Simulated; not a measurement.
# Magnetic state of FeBr3 from several starts, part 2 of 3

Wanted: the moments of FeBr3 and the energy of each order that was tried.

Plane-wave spin-polarised DFT; first run at PBEsol with U = 4.5 eV on Fe d; each input names its own settings.

So far. Step 2 (Run 1 (ferro ++)): The run ends ferromagnetic, with moments up to 3.90 μB.

## 3. Start 2: antiferro +−

Level of this step: PBEsol with U = 4.5 eV on Fe d; plane-wave spin-polarised DFT, collinear, default PAW files, self-consistent single point.

Now an order with opposed moments, at the same cutoff and smearing.

To compare like with like, the orbital state of the lowest run so far is carried over.

Input file input.yaml:

```yaml
crystal:
  lattice:
    - [3.2408178615, 1.8710870647, 6.3174083136]
    - [-3.2408178615, 1.8710870647, 6.3174083136]
    - [0.0, -3.7421741295, 6.3174083136]
  atoms:
    - { symbol: Fe, position: [0.33369938, 0.33369938, 0.33369938], spin: 4.0 }
    - { symbol: Fe, position: [0.66630062, 0.66630062, 0.66630062], spin: -4.0 }
    - { symbol: Br, position: [0.72021008, 0.43463249, 0.0765085] }
    - { symbol: Br, position: [0.0765085, 0.72021008, 0.43463249] }
    - { symbol: Br, position: [0.43463249, 0.0765085, 0.72021008] }
    - { symbol: Br, position: [0.27978992, 0.56536751, 0.9234915] }
    - { symbol: Br, position: [0.9234915, 0.27978992, 0.56536751] }
    - { symbol: Br, position: [0.56536751, 0.9234915, 0.27978992] }
magnetization:
  spin_polarized: true
kpoints:
  mp_grid: { grid: [4, 4, 4] }
hamiltonian:
  xc: pbesol
  hubbard:
    occupation_matrices:
      a0_more:
        matrix:
          - [0.998, 0.0, 0.0, 0.0, 0.0]
          - [0.0, 0.9978, 0.0, -0.0002, 0.0]
          - [0.0, 0.0, 0.9978, 0.0, 0.0002]
          - [0.0, -0.0002, 0.0, 0.9979, 0.0]
          - [0.0, 0.0, 0.0002, 0.0, 0.9979]
      a0_less:
        matrix:
          - [0.0593, 0.0, 0.0, 0.0, 0.0]
          - [0.0, 0.3357, 0.0, 0.1844, 0.0007]
          - [0.0, 0.0, 0.3357, 0.0007, -0.1844]
          - [0.0, 0.1844, 0.0007, 0.1932, 0.0]
          - [0.0, 0.0007, -0.1844, 0.0, 0.1932]
      a1_more:
        matrix:
          - [0.998, 0.0, 0.0, 0.0, 0.0]
          - [0.0, 0.9978, 0.0, -0.0002, 0.0]
          - [0.0, 0.0, 0.9978, 0.0, 0.0002]
          - [0.0, -0.0002, 0.0, 0.9979, 0.0]
          - [0.0, 0.0, 0.0002, 0.0, 0.9979]
      a1_less:
        matrix:
          - [0.0593, 0.0, 0.0, 0.0, 0.0]
          - [0.0, 0.3357, 0.0, 0.1844, 0.0007]
          - [0.0, 0.0, 0.3357, 0.0007, -0.1844]
          - [0.0, 0.1844, 0.0007, 0.1932, 0.0]
          - [0.0, 0.0007, -0.1844, 0.0, 0.1932]
    sites:
      - { site: 0, l: d, u_eff: 4.5, starting_ns: [{ spin: up, occupation_matrix: a0_more }, { spin: down, occupation_matrix: a0_less }] }
      - { site: 1, l: d, u_eff: 4.5, starting_ns: [{ spin: up, occupation_matrix: a1_less }, { spin: down, occupation_matrix: a1_more }] }
    projectors: ortho-atomic
scf:
  occupations: { method: fermi_dirac, width: 0.1 }
  lower_state_search: "off"
checkpoint:
  write: ground.run
  compress: false
  write_wavefunctions: false
  write_every: 100000
```

Launch:

```bash
dft run input.yaml --threads 4 --pin off --max-ram 8192MiB --backend cpu --events-out ev --progress --plain --runs-dir out
```

Numbers of over 12 decimals in the logs are rounded to 6 here.

The program printed:

```text
[...]
Crystal: 8 atoms, lattice volume = 229.847 Å³
Basis set: ecut = 420 eV, 4527 PW (Γ)
Bands: 50, of which v1, the nominal top of the filled ones, is band 37 counted from 1 (36 counted from 0)
Symmetry: 3 space group operations
[...]
k-points: 14 of 64 (time reversal used)
[...]
Starting moments: Σ|m| = 8 μB on 2 of 8 sites
Starting magnetic order: antiferromagnet; an inversion exchanges its spin sublattices: spin-degenerate at every k-point
[...]
SCF iter   1: F=—  HF=-25316.955084 eV  |F-HF|=—  |Δ(HF+E_count)|=         —  Δρ=4.74e-2 (↑4.74e-2 ↓4.74e-2)  dr2=2.42e1  dr2_m=1.22e0  M=0.000 μB ∫|m|=7.067 μB  β_m=0.30  ethr=3.10e-3  ⟨swp⟩=9.6  Hψ=6758  notcnv=0  defer=46
[...]
SCF iter  18: F=-25316.004498 eV  HF=-25316.004498 eV  |F-HF|=5.89e-9  |Δ(HF+E_count)|=   1.57e-8  Δρ=1.22e-6 (↑1.22e-6 ↓1.17e-6)  dr2=9.32e-9  dr2_m=6.70e-10  M=0.000 μB ∫|m|=8.914 μB  ethr=1.35e-10  ⟨swp⟩=1.1  Hψ=3972  notcnv=0
SCF 1 converged in 18 iterations: F = -25316.004498 eV  dr2 = 9.32e-9
[...]
SCF converged after 18 iterations
Magnetization: 0.0000 μB (37.0000 up, 37.0000 down)
Absolute magnetization: 8.8895 μB (∫|ρ↑−ρ↓|, with the PAW one-centre terms)
[...]
Per-site moments (μB) at R_I (Å): [(3.897115, 1.050555), (-3.897114, 1.050555), (0.000607733, 1.050555), (0.000607733, 1.050555), (0.000607733, 1.050555), (-0.000607926, 1.050555), (-0.000607926, 1.050555), (-0.000607926, 1.050555)]
Free energy (F): -25316.004498 eV
[...]
Internal energy: -25316.002379 eV  (E = F + TS)
E sigma→0 (E₀):  -25316.003439 eV
Entropy (-TS):   -0.002119 eV (-0.265 meV/atom)
Fermi energy:    3.676921 eV
[...]
--- Specified on-site occupations, and those of the state reported ---
  electrons in the specified blocks: 12.2130 specified, 12.2149 found
  site 0 (l=d) ↓: largest change of an orbital's occupation 0.0057; electrons 1.1171 specified, 1.1170 found; spectral distance 0.0084
  site 1 (l=d) ↑: largest change of an orbital's occupation 0.0057; electrons 1.1171 specified, 1.1170 found; spectral distance 0.0084
[...]
Occupation matrices written to <dir>
```

Run time: 11 s. Hardware: 4 threads of Arm Neoverse V2, shared host; peak memory 0.76 GiB.

Site moment by atom:

| atom | site moment (μB) |
| --- | --- |
| Fe1 | 3.90 |
| Fe2 | -3.90 |
| Br3 | 0.00 |
| Br4 | 0.00 |
| Br5 | 0.00 |
| Br6 | 0.00 |
| Br7 | 0.00 |
| Br8 | 0.00 |

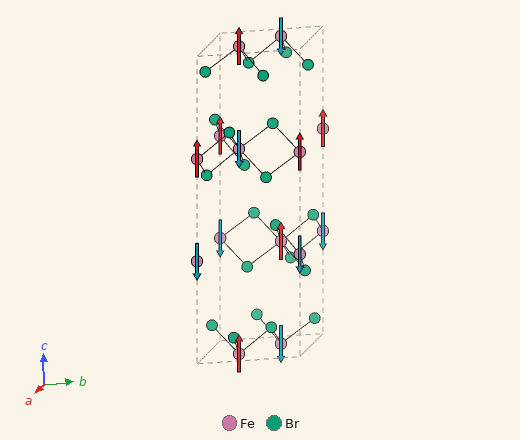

Site moment as arrows, the longest 3.90 μB. Up and down stand for the sign. Arrows give size and sign along the axis of quantisation, drawn up and down the page. The two directions have two colours. Bonds to atoms that aren't drawn are left out. Some periodic images of atoms are drawn too.

The run ends antiferromagnetic, with moments up to 3.90 μB.

## 4. Run 3 (antiferro q=(0,1/2,1/2) +−−+)

Wavevectors q are in fractions of the reciprocal vectors of the first cell as typed.

To compare like with like, the orbital state of the lowest run so far is carried over.

The cell is doubled to 16 atoms to hold this order.

Input file input.yaml:

```yaml
crystal:
  lattice:
    - [3.2408178615, 1.8710870647, 6.3174083136]
    - [-6.481635723, 3.7421741294, 12.6348166272]
    - [-3.2408178615, -1.8710870648, 12.6348166272]
  atoms:
    - { symbol: Fe, position: [0.33369938, 0.0, 0.33369938], spin: 4.0 }
    - { symbol: Fe, position: [0.33369938, 0.5, 0.33369938], spin: -4.0 }
    - { symbol: Fe, position: [0.66630062, 0.0, 0.66630062], spin: -4.0 }
    - { symbol: Fe, position: [0.66630062, 0.5, 0.66630062], spin: 4.0 }
    - { symbol: Br, position: [0.72021008, 0.179061995, 0.0765085] }
    - { symbol: Br, position: [0.72021008, 0.679061995, 0.0765085] }
    - { symbol: Br, position: [0.0765085, 0.142788795, 0.43463249] }
    - { symbol: Br, position: [0.0765085, 0.642788795, 0.43463249] }
    - { symbol: Br, position: [0.43463249, 0.67814921, 0.72021008] }
    - { symbol: Br, position: [0.43463249, 0.17814921, 0.72021008] }
    - { symbol: Br, position: [0.27978992, 0.820938005, 0.9234915] }
    - { symbol: Br, position: [0.27978992, 0.320938005, 0.9234915] }
    - { symbol: Br, position: [0.9234915, 0.857211205, 0.56536751] }
    - { symbol: Br, position: [0.9234915, 0.357211205, 0.56536751] }
    - { symbol: Br, position: [0.56536751, 0.32185079, 0.27978992] }
    - { symbol: Br, position: [0.56536751, 0.82185079, 0.27978992] }
magnetization:
  spin_polarized: true
kpoints:
  mp_grid: { grid: [4, 2, 4] }
hamiltonian:
  xc: pbesol
  hubbard:
    occupation_matrices:
      a0_more:
        matrix:
          - [0.998, 0.0, 0.0, 0.0, 0.0]
          - [0.0, 0.9978, 0.0, -0.0002, 0.0]
          - [0.0, 0.0, 0.9978, 0.0, 0.0002]
          - [0.0, -0.0002, 0.0, 0.9979, 0.0]
          - [0.0, 0.0, 0.0002, 0.0, 0.9979]
      a0_less:
        matrix:
          - [0.0593, 0.0, 0.0, 0.0, 0.0]
          - [0.0, 0.3357, 0.0, 0.1844, 0.0007]
          - [0.0, 0.0, 0.3357, 0.0007, -0.1844]
          - [0.0, 0.1844, 0.0007, 0.1932, 0.0]
          - [0.0, 0.0007, -0.1844, 0.0, 0.1932]
      a1_more:
        matrix:
          - [0.998, 0.0, 0.0, 0.0, 0.0]
          - [0.0, 0.9978, 0.0, -0.0002, 0.0]
          - [0.0, 0.0, 0.9978, 0.0, 0.0002]
          - [0.0, -0.0002, 0.0, 0.9979, 0.0]
          - [0.0, 0.0, 0.0002, 0.0, 0.9979]
      a1_less:
        matrix:
          - [0.0593, 0.0, 0.0, 0.0, 0.0]
          - [0.0, 0.3357, 0.0, 0.1844, 0.0007]
          - [0.0, 0.0, 0.3357, 0.0007, -0.1844]
          - [0.0, 0.1844, 0.0007, 0.1932, 0.0]
          - [0.0, 0.0007, -0.1844, 0.0, 0.1932]
    sites:
      - { site: 0, l: d, u_eff: 4.5, starting_ns: [{ spin: up, occupation_matrix: a0_more }, { spin: down, occupation_matrix: a0_less }] }
      - { site: 1, l: d, u_eff: 4.5, starting_ns: [{ spin: up, occupation_matrix: a0_less }, { spin: down, occupation_matrix: a0_more }] }
      - { site: 2, l: d, u_eff: 4.5, starting_ns: [{ spin: up, occupation_matrix: a1_less }, { spin: down, occupation_matrix: a1_more }] }
      - { site: 3, l: d, u_eff: 4.5, starting_ns: [{ spin: up, occupation_matrix: a1_more }, { spin: down, occupation_matrix: a1_less }] }
    projectors: ortho-atomic
scf:
  occupations: { method: fermi_dirac, width: 0.1 }
  lower_state_search: "off"
checkpoint:
  write: ground.run
  compress: false
  write_wavefunctions: false
  write_every: 100000
```

The program printed:

```text
[...]
Crystal: 16 atoms, lattice volume = 459.694 Å³
Basis set: ecut = 420 eV, 9035 PW (Γ)
Bands: 99, of which v1, the nominal top of the filled ones, is band 74 counted from 1 (73 counted from 0)
Symmetry: 2 space group operations
[...]
k-points: 20 of 32
[...]
Starting moments: Σ|m| = 16 μB on 4 of 16 sites
[...]
Free energy (F): -50632.032562 eV
[...]
Internal energy: -50632.028183 eV  (E = F + TS)
E sigma→0 (E₀):  -50632.030373 eV
Entropy (-TS):   -0.004379 eV (-0.274 meV/atom)
Fermi energy:    3.669342 eV
[...]
--- Specified on-site occupations, and those of the state reported ---
  electrons in the specified blocks: 24.4260 specified, 24.4420 found
[...]
Occupation matrices written to <dir>
[key lines of the parts left out:]
SCF converged after 18 iterations
Magnetization: 0.0000 μB (74.0000 up, 74.0000 down)
```

Elapsed: 30 s, on 4 threads; peak memory 2.4 GiB; 1.9 min of CPU time.

Site moment by atom:

```
atom  site moment (μB)
 Fe1              3.90
 Fe2             -3.90
 Fe3             -3.90
 Fe4              3.90
 Br5              0.21
 Br6             -0.21
 Br7              0.00
 Br8              0.00
 Br9              0.21
Br10             -0.21
Br11             -0.21
Br12              0.21
Br13              0.00
Br14              0.00
Br15             -0.21
Br16              0.21
```

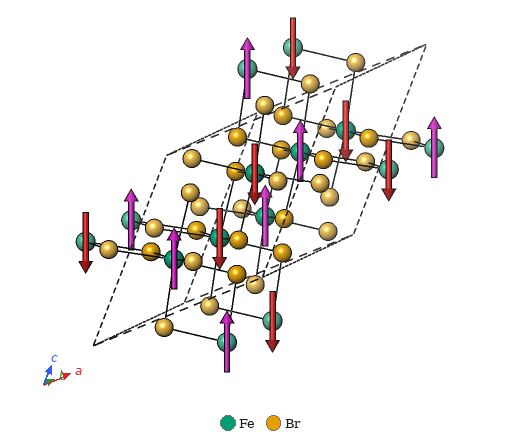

Site moment as arrows, the longest 3.90 μB. Up and down stand for the sign. Arrows give size and sign along the axis of quantisation, drawn up and down the page. The two directions have two colours. Some periodic images of atoms are drawn too.

The run ends antiferromagnetic, with moments up to 3.90 μB, 1.45 meV an atom below the first run in free energy.

## 5. Start 4: antiferro q=(1/2,1/2,1/2) +−−+

A self-consistent run from these starting moments shows which magnetic state they lead to.

To compare like with like, the orbital state of the lowest run so far is carried over.

The cell is doubled to 16 atoms to hold this order.

This run holds the same structure in another cell (a 7.343 → 14.685 Å, b 14.685 → 13.177 Å, α 26.2 → 28.5°, β 47.1 → 26.2°, γ 52.4 → 26.2°).

Input file input.yaml:

```yaml
crystal:
  lattice:
    - [6.481635723, 3.7421741294, 12.6348166272]
    - [0.0, 3.7421741294, 12.6348166272]
    - [3.2408178615, -1.8710870648, 12.6348166272]
  atoms:
    - { symbol: Fe, position: [0.83315031, 0.33369938, 0.33369938], spin: 4.0 }
    - { symbol: Fe, position: [0.33315031, 0.33369938, 0.33369938], spin: -4.0 }
    - { symbol: Fe, position: [0.66684969, 0.66630062, 0.66630062], spin: -4.0 }
    - { symbol: Fe, position: [0.16684969, 0.66630062, 0.66630062], spin: 4.0 }
    - { symbol: Br, position: [0.104534545, 0.43463249, 0.0765085] }
    - { symbol: Br, position: [0.604534545, 0.43463249, 0.0765085] }
    - { symbol: Br, position: [0.460832965, 0.72021008, 0.43463249] }
    - { symbol: Br, position: [0.960832965, 0.72021008, 0.43463249] }
    - { symbol: Br, position: [0.818956955, 0.0765085, 0.72021008] }
    - { symbol: Br, position: [0.318956955, 0.0765085, 0.72021008] }
    - { symbol: Br, position: [0.395465455, 0.56536751, 0.9234915] }
    - { symbol: Br, position: [0.895465455, 0.56536751, 0.9234915] }
    - { symbol: Br, position: [0.039167035, 0.27978992, 0.56536751] }
    - { symbol: Br, position: [0.539167035, 0.27978992, 0.56536751] }
    - { symbol: Br, position: [0.681043045, 0.9234915, 0.27978992] }
    - { symbol: Br, position: [0.181043045, 0.9234915, 0.27978992] }
magnetization:
  spin_polarized: true
kpoints:
  mp_grid: { grid: [2, 4, 4] }
hamiltonian:
  xc: pbesol
  hubbard:
    occupation_matrices:
      a0_more:
        matrix:
          - [0.998, 0.0, 0.0, 0.0, 0.0]
          - [0.0, 0.9976, 0.0001, -0.0003, 0.0]
          - [0.0, 0.0001, 0.9975, 0.0, 0.0003]
          - [0.0, -0.0003, 0.0, 0.9978, 0.0]
          - [0.0, 0.0, 0.0003, 0.0, 0.9978]
      a0_less:
        matrix:
          - [0.0607, 0.0003, 0.0002, -0.0007, -0.0011]
          - [0.0003, 0.3332, -0.0011, 0.1819, 0.0014]
          - [0.0002, -0.0011, 0.334, -0.0004, -0.1829]
          - [-0.0007, 0.1819, -0.0004, 0.1947, 0.0012]
          - [-0.0011, 0.0014, -0.1829, 0.0012, 0.1966]
      a1_more:
        matrix:
          - [0.998, 0.0, 0.0, 0.0, 0.0]
          - [0.0, 0.9976, 0.0001, -0.0003, 0.0]
          - [0.0, 0.0001, 0.9975, 0.0, 0.0003]
          - [0.0, -0.0003, 0.0, 0.9978, 0.0]
          - [0.0, 0.0, 0.0003, 0.0, 0.9978]
      a1_less:
        matrix:
          - [0.0607, 0.0003, 0.0002, -0.0007, -0.0011]
          - [0.0003, 0.3332, -0.0011, 0.1819, 0.0014]
          - [0.0002, -0.0011, 0.334, -0.0004, -0.1829]
          - [-0.0007, 0.1819, -0.0004, 0.1947, 0.0012]
          - [-0.0011, 0.0014, -0.1829, 0.0012, 0.1966]
    sites:
      - { site: 0, l: d, u_eff: 4.5, starting_ns: [{ spin: up, occupation_matrix: a0_more }, { spin: down, occupation_matrix: a0_less }] }
      - { site: 1, l: d, u_eff: 4.5, starting_ns: [{ spin: up, occupation_matrix: a0_less }, { spin: down, occupation_matrix: a0_more }] }
      - { site: 2, l: d, u_eff: 4.5, starting_ns: [{ spin: up, occupation_matrix: a1_less }, { spin: down, occupation_matrix: a1_more }] }
      - { site: 3, l: d, u_eff: 4.5, starting_ns: [{ spin: up, occupation_matrix: a1_more }, { spin: down, occupation_matrix: a1_less }] }
    projectors: ortho-atomic
scf:
  occupations: { method: fermi_dirac, width: 0.1 }
  lower_state_search: "off"
checkpoint:
  write: ground.run
  compress: false
  write_wavefunctions: false
  write_every: 100000
```

The program printed:

```text
[...]
Free energy (F): -50632.032515 eV
[...]
Internal energy: -50632.028153 eV  (E = F + TS)
E sigma→0 (E₀):  -50632.030334 eV
Entropy (-TS):   -0.004362 eV (-0.273 meV/atom)
Fermi energy:    3.665608 eV
[...]
--- Specified on-site occupations, and those of the state reported ---
  electrons in the specified blocks: 24.4316 specified, 24.4451 found
[...]
Occupation matrices written to <dir>
[key lines of the parts left out:]
SCF converged after 14 iterations
Magnetization: 0.0000 μB (74.0000 up, 74.0000 down)
```

Run time: 23 s. Hardware: 4 threads; peak memory 2.6 GiB; 89 s of CPU time.

The run ends antiferromagnetic, with moments up to 3.90 μB, 1.44 meV an atom below the first run in free energy.

## 6. Start 5: antiferro q=(0,1/2,1/2) +−+−

The density is converged from the given moments; the state reached depends on that start.

The shells start from the occupation matrices of the lowest run so far, in the hope that the orders share one orbital state.

This order needs a doubled cell of 16 atoms.

Input file input.yaml:

```yaml
crystal:
  lattice:
    - [3.2408178615, 1.8710870647, 6.3174083136]
    - [-6.481635723, 3.7421741294, 12.6348166272]
    - [-3.2408178615, -1.8710870648, 12.6348166272]
  atoms:
    - { symbol: Fe, position: [0.33369938, 0.0, 0.33369938], spin: 4.0 }
    - { symbol: Fe, position: [0.33369938, 0.5, 0.33369938], spin: -4.0 }
    - { symbol: Fe, position: [0.66630062, 0.0, 0.66630062], spin: 4.0 }
    - { symbol: Fe, position: [0.66630062, 0.5, 0.66630062], spin: -4.0 }
    - { symbol: Br, position: [0.72021008, 0.179061995, 0.0765085] }
    - { symbol: Br, position: [0.72021008, 0.679061995, 0.0765085] }
    - { symbol: Br, position: [0.0765085, 0.142788795, 0.43463249] }
    - { symbol: Br, position: [0.0765085, 0.642788795, 0.43463249] }
    - { symbol: Br, position: [0.43463249, 0.67814921, 0.72021008] }
    - { symbol: Br, position: [0.43463249, 0.17814921, 0.72021008] }
    - { symbol: Br, position: [0.27978992, 0.820938005, 0.9234915] }
    - { symbol: Br, position: [0.27978992, 0.320938005, 0.9234915] }
    - { symbol: Br, position: [0.9234915, 0.857211205, 0.56536751] }
    - { symbol: Br, position: [0.9234915, 0.357211205, 0.56536751] }
    - { symbol: Br, position: [0.56536751, 0.32185079, 0.27978992] }
    - { symbol: Br, position: [0.56536751, 0.82185079, 0.27978992] }
magnetization:
  spin_polarized: true
kpoints:
  mp_grid: { grid: [4, 2, 4] }
hamiltonian:
  xc: pbesol
  hubbard:
    occupation_matrices:
      a0_more:
        matrix:
          - [0.998, 0.0, 0.0, 0.0, 0.0]
          - [0.0, 0.9976, 0.0001, -0.0003, 0.0]
          - [0.0, 0.0001, 0.9975, 0.0, 0.0003]
          - [0.0, -0.0003, 0.0, 0.9978, 0.0]
          - [0.0, 0.0, 0.0003, 0.0, 0.9978]
      a0_less:
        matrix:
          - [0.0607, 0.0003, 0.0002, -0.0007, -0.0011]
          - [0.0003, 0.3332, -0.0011, 0.1819, 0.0014]
          - [0.0002, -0.0011, 0.334, -0.0004, -0.1829]
          - [-0.0007, 0.1819, -0.0004, 0.1947, 0.0012]
          - [-0.0011, 0.0014, -0.1829, 0.0012, 0.1966]
      a1_more:
        matrix:
          - [0.998, 0.0, 0.0, 0.0, 0.0]
          - [0.0, 0.9976, 0.0001, -0.0003, 0.0]
          - [0.0, 0.0001, 0.9975, 0.0, 0.0003]
          - [0.0, -0.0003, 0.0, 0.9978, 0.0]
          - [0.0, 0.0, 0.0003, 0.0, 0.9978]
      a1_less:
        matrix:
          - [0.0607, 0.0003, 0.0002, -0.0007, -0.0011]
          - [0.0003, 0.3332, -0.0011, 0.1819, 0.0014]
          - [0.0002, -0.0011, 0.334, -0.0004, -0.1829]
          - [-0.0007, 0.1819, -0.0004, 0.1947, 0.0012]
          - [-0.0011, 0.0014, -0.1829, 0.0012, 0.1966]
    sites:
      - { site: 0, l: d, u_eff: 4.5, starting_ns: [{ spin: up, occupation_matrix: a0_more }, { spin: down, occupation_matrix: a0_less }] }
      - { site: 1, l: d, u_eff: 4.5, starting_ns: [{ spin: up, occupation_matrix: a0_less }, { spin: down, occupation_matrix: a0_more }] }
      - { site: 2, l: d, u_eff: 4.5, starting_ns: [{ spin: up, occupation_matrix: a1_more }, { spin: down, occupation_matrix: a1_less }] }
      - { site: 3, l: d, u_eff: 4.5, starting_ns: [{ spin: up, occupation_matrix: a1_less }, { spin: down, occupation_matrix: a1_more }] }
    projectors: ortho-atomic
scf:
  occupations: { method: fermi_dirac, width: 0.1 }
  lower_state_search: "off"
checkpoint:
  write: ground.run
  compress: false
  write_wavefunctions: false
  write_every: 100000
```

The program printed:

```text
[...]
Crystal: 16 atoms, lattice volume = 459.694 Å³
Basis set: ecut = 420 eV, 9035 PW (Γ)
Bands: 99, of which v1, the nominal top of the filled ones, is band 74 counted from 1 (73 counted from 0)
Symmetry: 2 space group operations
[...]
k-points: 20 of 32
[...]
Starting moments: Σ|m| = 16 μB on 4 of 16 sites
[...]
Free energy (F): -50632.025492 eV
[...]
Internal energy: -50632.021265 eV  (E = F + TS)
E sigma→0 (E₀):  -50632.023378 eV
Entropy (-TS):   -0.004227 eV (-0.264 meV/atom)
Fermi energy:    3.673189 eV
[...]
--- Specified on-site occupations, and those of the state reported ---
  electrons in the specified blocks: 24.4316 specified, 24.4378 found
[...]
Occupation matrices written to <dir>
[key lines of the parts left out:]
SCF converged after 18 iterations
Magnetization: 0.0000 μB (74.0000 up, 74.0000 down)
```

Run time: 28 s. Hardware: 4 threads; peak memory 2.4 GiB; 1.8 min of CPU time.

The run ends antiferromagnetic, with moments up to 3.90 μB, 1.00 meV an atom below the first run in free energy.

(Part 2 of 3 ends here.)

[Logs and program files are shortened in this print: banners, set-up blocks, solver, clock and traceback lines can be left out without a mark of their own.]

[Logs are printed without paths, hosts, clocks, repeated set-up lines and the standing remarks that a program may print on its own settings, such as how far it seeks lower states.]

[Hosts, paths, dates, database ids (printed as entryN), source tags and the programs' standing remarks are cut or masked in the printed files.]

[Where a cell is said to come from a database of computed structures, the database is the Materials Project.]
